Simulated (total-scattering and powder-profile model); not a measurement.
# How far must one measure? G(r) of LiFeF₃ and the range of Q

LiFeF₃ (space group P1, No. 1); a = 4.832 Å, b = 5.063 Å, c = 5.076 Å, α = 61.3°, β = 89.9° and γ = 89.9° (computed by DFT). G(r) was computed from the structure for X-rays, with the data cut at Q = 12, 16 and 27 Å⁻¹.

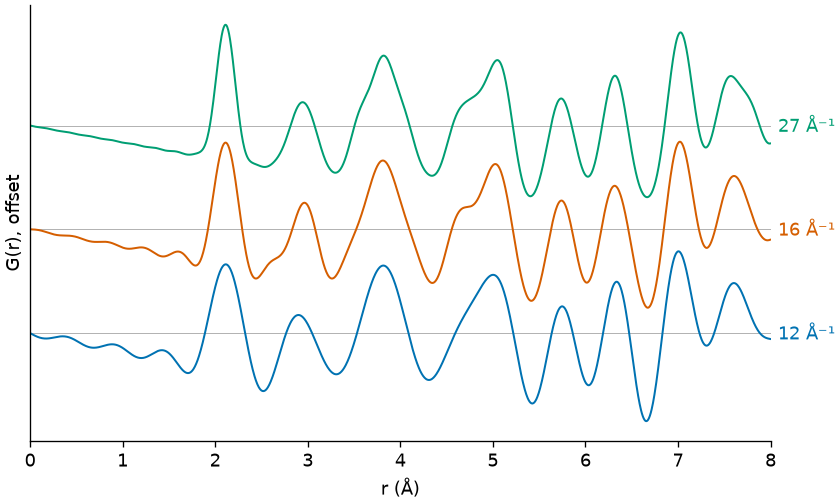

Two distances can be told apart only if they differ by about π/Q_max, which is 0.26 Å at 12 Å⁻¹ and 0.12 Å at 27 Å⁻¹. Thermal motion sets another limit: the pairs at the first distance alone give a peak about 0.22 Å wide, however far the data go. The cut also leaves ripples around every peak, with a period of about 2π/Q_max, 0.52 Å in the lowest curve. They are no distances, though they look like small peaks. The structure is taken as given: this run doesn't tell whether it is the form that the compound takes at room conditions.
